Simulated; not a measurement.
# Sb on the Si site in SiC: how the atoms around it move

Sb on the Si site in SiC, a crystal with space group P6₃mc: charge state +1, in a supercell of 108 atoms. The atoms were relaxed with r²SCAN.

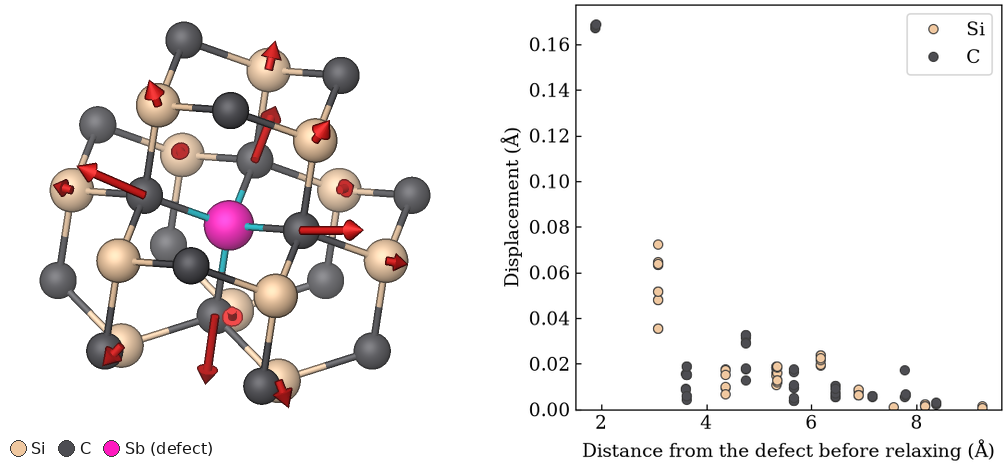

Left: the surroundings of the defect before relaxing, with arrows 9 times as long as the displacements. Right: how far each other atom moves.

The nearest neighbours of the Sb atom are four C. Their distance from it grows from 1.89 to 2.06 Å on average. The largest displacement of another atom is 0.17 Å; beyond 4.6 Å, half the shortest distance between a defect and its periodic image, no atom moves by more than 0.04 Å.

Run time: 3.5 min on 4 threads of Arm Neoverse V1, shared host (relaxation of atoms, r2SCAN, Si53SbC54, 108 atoms, charge +1, k-mesh 1×1×1, cutoff 500 eV).
